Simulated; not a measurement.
# BaTiO₃: ε₂ with and without spin–orbit coupling

BaTiO₃ in the tetragonal space group P4/mmm; a = 4.000 Å and c = 4.018 Å. Both runs use PBE on 6 × 6 × 6 k-points, for independent particles; one adds spin–orbit coupling. The plot shows ε₂ for a field along the optic axis.

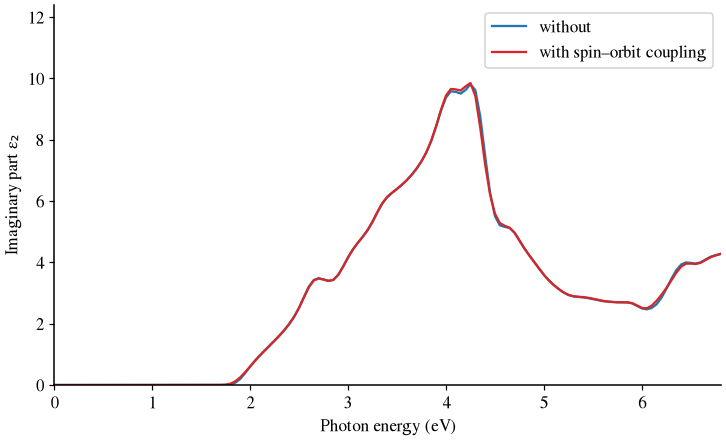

```
                     run  smallest vertical gap (eV)  ε∞, field along the optic axis  one peak of ε₂ (eV)
                 without                        1.91                            6.82                  4.2
with spin–orbit coupling                        1.85                            6.82                  4.2
```

The coupling changes the smallest vertical gap by −0.06 eV. In the range drawn the two curves lie at most 4 % of the tallest peak apart. Small bumps can be left over from the k-mesh. The attraction between electron and hole is left out; it would move strength to lower energies. Local fields are left out. PBE as a rule gives too small a gap.

Real tetragonal BaTiO₃ is polar, with its small metal atom off the centre; this cell keeps that atom in the centre.

Unless a measurement is named, the values are calculated.

Run times and hardware (SCF and optical response, BaTiO3, 5 atoms, k-mesh 6×6×6, cutoff 420 eV, dense mesh 6×6×6), all on 4 threads of Intel Xeon Platinum 8488C (Sapphire Rapids), shared host:

| level | wall time |
| --- | --- |
| PBE | 18 s |
| PBE, spin-orbit | 2.6 min |
